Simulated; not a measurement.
**Single-point calculation of CH₆AlNOS (charge +1)**

CH₆AlNOS, charge +1, multiplicity 2, computed with UKS B3LYP-d3bj/x2c-TZVPPall.

The geometry comes from this level: PBE0-D4/def2-TZVP. Figures and captions count atoms from 1; the log counts them from 0 in places.

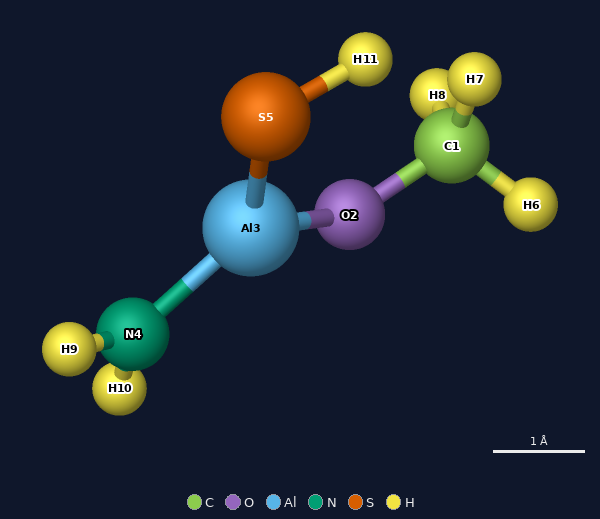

**Figure 1.** The structure (ball-and-stick view, seen at a tilt; atoms are numbered from 1 in the order of the input). Sticks mark near contacts. Bond lengths as drawn: Al–N 1.76 Å, Al–O 1.68 Å, Al–S 2.19 Å, C–H 1.10 Å, C–O 1.39 Å, H–N 1.01 Å and H–S 1.34 Å.

Input file
```yaml
crystal:
  periodic: [false, false, false]
  atoms:
    - {symbol: C, position_ang: [-1.067593, -1.327817, 1.015403]}
    - {symbol: O, position_ang: [-0.355755, -0.147763, 0.815795]}
    - {symbol: Al, position_ang: [0.486577, 0.602401, -0.429612]}
    - {symbol: N, position_ang: [1.225945, 2.166340, -0.128745]}
    - {symbol: S, position_ang: [0.681158, -0.317711, -2.403075]}
    - {symbol: H, position_ang: [-0.595785, -1.928586, 1.800307]}
    - {symbol: H, position_ang: [-1.126151, -1.947357, 0.110370]}
    - {symbol: H, position_ang: [-2.091881, -1.103595, 1.331534]}
    - {symbol: H, position_ang: [1.751234, 2.694377, -0.804648]}
    - {symbol: H, position_ang: [1.179714, 2.655697, 0.749280]}
    - {symbol: H, position_ang: [-0.022165, -1.402884, -2.036009]}
basis:
  gaussian: {orbitals: x2c-TZVPPall, nuclear_model: gaussian}
total_charge: 1
magnetization: {spin_polarized: true, initial_magnetization: 1}
hamiltonian: {xc: {name: B3LYP}, dispersion: d3bj}
output: {forces: true}
```

Machine: 4 threads of Arm Neoverse V1, 23 GiB of memory available, shared host.

Command:
```bash
dft run in.yaml --threads 4 --pin off --events-out ev --progress --plain --max-ram 10444MiB
```

Output
```
Functional definition: B3LYP
  name "B3LYP"
  cite "Stephens, Devlin, Chabalowski & Frisch, J. Phys. Chem. 98, 11623 (1994) doi:10.1021/j100096a001"
  cite "Becke, Phys. Rev. A 38, 3098 (1988) doi:10.1103/PhysRevA.38.3098"
  cite "Lee, Yang & Parr, Phys. Rev. B 37, 785 (1988) doi:10.1103/PhysRevB.37.785"
  cite "Vosko, Wilk & Nusair, Can. J. Phys. 58, 1200 (1980) doi:10.1139/p80-159"
  parameter a0 = 0.2
  parameter ax = 0.72
  parameter ac = 0.81
  exchange = (1 - a0 - ax)*slater_x + ax*b88_x + a0*exact_x
  correlation = (1 - ac)*vwn_rpa_c + ac*lyp_c
1430 factors; their error is unknown
mean field evaluation 1: about -22120.0640 eV, gradient 8.3e1 eV
mean field evaluation 2: about -21909.9682 eV, gradient 1.8e2 eV
mean field evaluation 4: about -22138.9727 eV, gradient 4.0e1 eV
mean field evaluation 8: about -22146.6789 eV, gradient 2.4e0 eV
mean field evaluation 16: about -22146.7437 eV, gradient 5.7e-2 eV
mean field evaluation 32: about -22146.7437 eV, gradient 6.7e-6 eV
mean field -22146.74367106 eV, -813.8778183095 hartree, gradient 6.7e-6 eV, S^2 0.760968; 6 other end points of the search recorded, 0 dependent functions left out
the calculation of the forces begins
reference -22146.74395356 eV, -813.8778286910 hartree; 28, 27 occupied and 233, 234 virtual orbitals, 1430 factors
Total energy: -22147.13478038 eV, -813.8921913118 hartree
Relativity: scalar
Atom 0 at    -1.067593    -1.327817     1.015403 Å, force    -0.455538    -0.800495    -0.016570 eV/Å
Atom 1 at    -0.355755    -0.147763     0.815795 Å, force     0.589607     0.841320    -0.371136 eV/Å
Atom 2 at     0.486577     0.602401    -0.429612 Å, force    -0.967551    -1.350514     0.681409 eV/Å
Atom 3 at     1.225945     2.166340    -0.128745 Å, force     0.285389     0.470716    -0.090168 eV/Å
Atom 4 at     0.681158    -0.317711    -2.403075 Å, force     0.256416     0.134696    -0.523718 eV/Å
Atom 5 at    -0.595785    -1.928586     1.800307 Å, force    -0.016886     0.133270     0.004406 eV/Å
Atom 6 at    -1.126151    -1.947357     0.110370 Å, force     0.033828     0.100593     0.084094 eV/Å
Atom 7 at    -2.091881    -1.103595     1.331534 Å, force     0.117179     0.061476     0.046793 eV/Å
Atom 8 at     1.751234     2.694377    -0.804648 Å, force     0.234110     0.294731    -0.217232 eV/Å
Atom 9 at     1.179714     2.655697     0.749280 Å, force    -0.000635     0.237403     0.371761 eV/Å
Atom 10 at    -0.022165    -1.402884    -2.036009 Å, force    -0.075918    -0.123196     0.030361 eV/Å
Dipole moment:     0.284561     0.475390    -0.072816 e Å
```

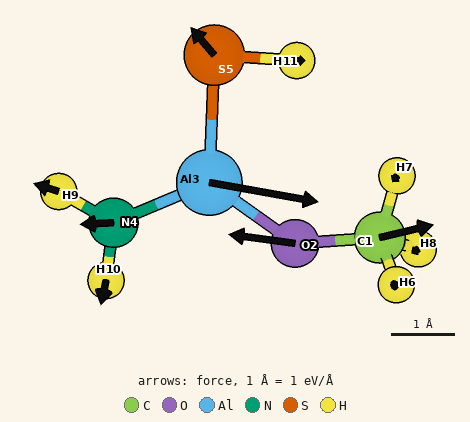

**Figure 2.** Forces on the atoms as black arrows (ball-and-stick view, seen at a tilt; atoms are numbered from 1 in the order of the input). The largest act on Al3 (1.80 eV/Å); O2 (1.09 eV/Å); C1 (0.92 eV/Å); S5 (0.60 eV/Å), among others. The geometry is not a stationary point of this energy.

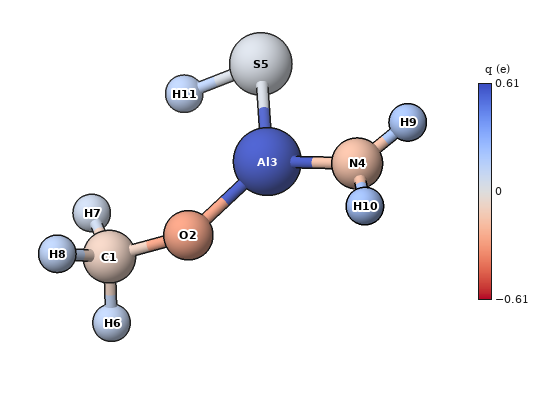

**Figure 3.** Mulliken charges, as the colour of each atom (ball-and-stick view, seen at an oblique angle; atoms are numbered from 1 in the order of the input; Mulliken charges depend strongly on the basis). By element: C −0.10, O −0.29, Al +0.58, N −0.16, S +0.04 and H +0.08 to +0.21 e.

Key numbers

```tsv
quantity	value
outcome	converged
total energy	−22147.1348 eV
mean-field energy	−22146.7440 eV
dispersion energy	−0.3908 eV
⟨S²⟩	0.761
SCF solution under orbital rotations	stable
largest force (length of the vector)	1.796 eV/Å
wall time	24 s (CPU time 90 s)
peak memory	1 GiB
```
